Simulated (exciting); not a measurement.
# O K-edge absorption of Ac2O3, all-electron BSE

Wanted: the near-edge spectrum and the bound core excitons at the O K edge of Ac2O3.

Main program and level: exciting sodium; X-ray absorption, core-level Bethe-Salpeter equation, exchange and statically screened direct term, Tamm-Dancoff, all-electron LAPW+lo LDA.

The database entry behind the starting cell is an old determination (1949), so it need not match the best structure at ambient conditions.

### 1. The starting structure

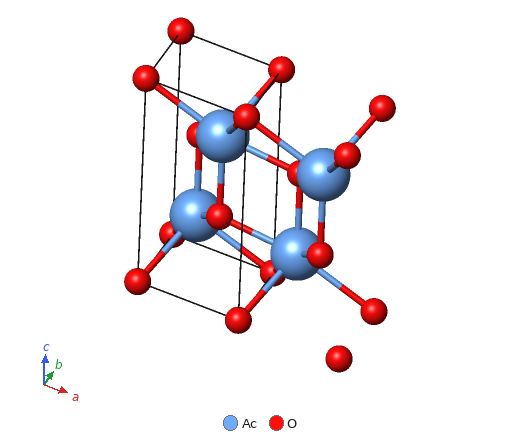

The cell as given, slightly off an axis (actinium blue, oxygen red). 2×1×1 cells are drawn. Bonds to atoms that aren't drawn are left out. Some periodic images of atoms are drawn too.

Structure file:

```cif
data_structure
_symmetry_space_group_name_H-M 'P 1'
_symmetry_Int_Tables_number 1
_cell_length_a 4.0800
_cell_length_b 4.0800
_cell_length_c 6.3000
_cell_angle_alpha 90.000
_cell_angle_beta 90.000
_cell_angle_gamma 120.000
_cell_volume 90.82
loop_
_atom_site_label
_atom_site_type_symbol
_atom_site_fract_x
_atom_site_fract_y
_atom_site_fract_z
_atom_site_occupancy
Ac1 Ac 0.66667 0.33333 0.76500 1
Ac2 Ac 0.33333 0.66667 0.23500 1
O3 O 0.66667 0.33333 0.37000 1
O4 O 0.33333 0.66667 0.63000 1
O5 O 0.00000 0.00000 0.00000 1
```

Differences between curves are given as r.m.s. difference over r.m.s. height.

### 2. Ground state

The species files are the program's own, with muffin-tin radii set in the input.

input.xml

```
<input>
  <title>Ac2O3</title>
  <structure speciespath="." autormt="false" epslat="1.0e-5">
    <crystal>
      <basevect>7.7100825871 0.0000000000 0.0000000000</basevect>
      <basevect>-3.8550412935 6.6771273856 0.0000000000</basevect>
      <basevect>0.0000000000 0.0000000000 11.9052745830</basevect>
    </crystal>
    <species speciesfile="Ac.xml" rmt="2.464">
      <atom coord="0.6666666667 0.3333333333 0.7650000000"/>
      <atom coord="0.3333333333 0.6666666667 0.2350000000"/>
    </species>
    <species speciesfile="O.xml" rmt="2.098">
      <atom coord="0.6666666667 0.3333333333 0.3700000000"/>
      <atom coord="0.3333333333 0.6666666667 0.6300000000"/>
      <atom coord="0.0000000000 0.0000000000 0.0000000000"/>
    </species>
  </structure>
  <groundstate do="fromscratch" xctype="LDA_PW" ngridk="4 4 3" rgkmax="7" gmaxvr="14" nempty="8" swidth="0.001" maxscl="100" epsengy="1e-5"/>
</input>
```

On the command line:

```bash
$ OMP_NUM_THREADS=1 mpirun -n 2 exciting
```

Output:

```text
EXCITING SODIUM started
********************************************************************************
* Ground-state run starting from atomic densities                              *
********************************************************************************
+ Starting initialization                                                      +
 Lattice vectors (cartesian) :
      7.7100825871      0.0000000000      0.0000000000
     -3.8550412935      6.6771273856      0.0000000000
      0.0000000000      0.0000000000     11.9052745830
 Reciprocal lattice vectors (cartesian) :
      0.8149309993      0.4705006318     -0.0000000000
      0.0000000000      0.9410012636      0.0000000000
      0.0000000000     -0.0000000000      0.5277648376
 Unit cell volume                           :     612.8978645733
 Brillouin zone volume                      :       0.4047170463
 Species :    1 (Ac)
     parameters loaded from                 :    Ac.xml
     name                                   :    actinium
     nuclear charge                         :     -89.00000000
     electronic charge                      :      89.00000000
     atomic mass                            :  413795.68610000
     muffin-tin radius                      :       2.46400000
     # of radial points in muffin-tin       :     600
     atomic positions (lattice) :
       1 :   0.00000000  0.00000000  0.00000000
       2 :   0.66666667  0.33333333  0.47000000
 Species :    2 (O)
     parameters loaded from                 :    O.xml
     name                                   :    oxygen
     nuclear charge                         :      -8.00000000
     electronic charge                      :       8.00000000
     atomic mass                            :   29165.12203000
     muffin-tin radius                      :       2.09800000
     # of radial points in muffin-tin       :     250
     atomic positions (lattice) :
       1 :   0.00000000  0.00000000  0.60500000
       2 :   0.66666667  0.33333333  0.86500000
       3 :   0.33333333  0.66666667  0.23500000
 Total number of atoms per unit cell        :       5
 Spin treatment                             :    spin-unpolarised
 Number of Bravais lattice symmetries       :      24
 Number of crystal symmetries               :      12
 k-point grid                               :       4    4    3
 Total number of k-points                   :       9
 k-point set is reduced with crystal symmetries
 R^MT_min * |G+k|_max (rgkmax)              :       7.00000000
 Species with R^MT_min                      :       2 (O)
 Maximum |G+k| for APW functions            :       3.33651096
 Maximum |G| for potential and density      :      14.00000000
 G-vector grid sizes                        :      36    36    54
 Total number of G-vectors                  :   28385
 Maximum angular momentum used for
     APW functions                          :       8
     computing H and O matrix elements      :       8
     potential and density                  :       8
     inner part of muffin-tin               :       2
 Total nuclear charge                       :    -202.00000000
 Total electronic charge                    :     202.00000000
 Total core charge                          :     142.00000000
 Total valence charge                       :      60.00000000
 Number of empty states                     :       8
 Total number of valence states             :      39
 Maximum Hamiltonian size                   :     433
 Maximum number of plane-waves              :     391
 Total number of local-orbitals             :      42
 Exchange-correlation type                  :       3
     Perdew-Wang, Phys. Rev. B 45, 13244 (1992)
 Smearing scheme                            :    Gaussian
 Smearing width                             :       0.00100000
 Using multisecant Broyden potential mixing
+ Ending initialization                                                        +
********************************************************************************
* Groundstate module started                                                   *
********************************************************************************
 Output level for this task is set to normal
+ Self-consistent loop started                                                 +
 Density and potential initialised from atomic data
+ SCF iteration number :    1                                                  +
 Total energy                               :    -51751.03362075
 _______________________________________________________________
 Fermi energy                               :         0.25517423
 Kinetic energy                             :     62383.20027729
 Coulomb energy                             :   -113234.05929704
 Exchange energy                            :      -879.59326416
 Correlation energy                         :       -20.58133684
 DOS at Fermi energy (states/Ha/cell)       :         0.00000000
 Electron charges :
     core                                   :       142.00000000
     core leakage                           :         0.00033094
     valence                                :        60.00000000
     interstitial                           :         5.53351436
     charge in muffin-tin spheres :
                  atom     1    Ac          :        84.89037801
                  atom     2    Ac          :        84.89037801
                  atom     3     O          :         8.94660471
                  atom     4     O          :         8.94660471
                  atom     5     O          :         8.79252020
     total charge in muffin-tins            :       196.46648564
     total charge                           :       202.00000000
 Estimated fundamental gap                  :         0.22957182
        valence-band maximum at    9      0.2500  0.2500  0.3333
     conduction-band minimum at    3      0.5000  0.0000  0.0000
[... further iterations ...]
| Convergence targets achieved. Performing final SCF iteration                 +
 Total energy                               :    -51770.61307238
 _______________________________________________________________
 Fermi energy                               :         0.31655898
 Kinetic energy                             :     62365.28800053
 Coulomb energy                             :   -113236.58921529
 Exchange energy                            :      -878.77132915
 Correlation energy                         :       -20.54052848
 DOS at Fermi energy (states/Ha/cell)       :         0.00000000
 Electron charges :
     core                                   :       142.00000000
     core leakage                           :         0.00032338
     valence                                :        60.00000000
     interstitial                           :         6.69503917
     charge in muffin-tin spheres :
                  atom     1    Ac          :        85.16905989
                  atom     2    Ac          :        85.16905989
                  atom     3     O          :         8.36112435
                  atom     4     O          :         8.36112435
                  atom     5     O          :         8.24459235
     total charge in muffin-tins            :       195.30496083
     total charge                           :       202.00000000
 Estimated fundamental gap                  :         0.12572503
        valence-band maximum at    9      0.2500  0.2500  0.3333
     conduction-band minimum at    3      0.5000  0.0000  0.0000
+ Self-consistent loop stopped                                                 +
 STATE.OUT is written
********************************************************************************
* Groundstate module stopped                                                   *
********************************************************************************
 Total time spent (seconds)                 :        53.11
| EXCITING SODIUM stopped                                                      =
```

Run time: 54 s. Hardware: 2 MPI ranks of Arm Neoverse V2, shared host.

The mesh shows a gap of 3.42 eV. Core levels (Dirac, from the valence top):

```
atom  level  energy (eV)
   O  1s1/2       -499.4
```

### 3. A richer basis for the empty states

Each species file gets more local orbitals, built from u and its energy derivative at 0.15 Ha and u at 0.9 Ha.

input.xml is that of step 2.

SPECIES.xml, added lines

```
<lo l="L">  <!-- L = 0, 1, 2, and 3 from Cs on -->
  <wf matchingOrder="0" trialEnergy="0.1500" searchE="false"/>
  <wf matchingOrder="1" trialEnergy="0.1500" searchE="false"/>
  <wf matchingOrder="0" trialEnergy="0.9000" searchE="false"/>
</lo>
```

On the command line:

```bash
$ OMP_NUM_THREADS=1 mpirun -n 2 exciting
```

Output:

```text
EXCITING SODIUM started
********************************************************************************
* Ground-state run starting from atomic densities                              *
********************************************************************************
+ Starting initialization                                                      +
[... lattice and species ...]
 Spin treatment                             :    spin-unpolarised
 Number of Bravais lattice symmetries       :      24
[...]
valence-band maximum at    9      0.2500  0.2500  0.3333
     conduction-band minimum at    3      0.5000  0.0000  0.0000
+ Self-consistent loop stopped                                                 +
 STATE.OUT is written
********************************************************************************
* Groundstate module stopped                                                   *
********************************************************************************
 Total time spent (seconds)                 :        48.96
| EXCITING SODIUM stopped                                                      =
[key lines of the parts left out:]
Total energy                               :    -51770.61549559
Fermi energy                               :         0.31714262
```

It took 51 s on 2 MPI ranks.

Against the first ground state the total energy moves by -13 meV an atom and the gap by -0.01 eV.

[end of part 1 of 2]

[Banner, clock and machine lines of the logs are left out without a mark of their own.]

[Logs are printed without paths, hosts, clocks, repeated set-up lines and the standing remarks that a program may print on its own settings, such as how far it seeks lower states.]

[Hosts, paths, dates, database ids (printed as entryN), source tags and the programs' standing remarks are cut or masked in the printed files.]
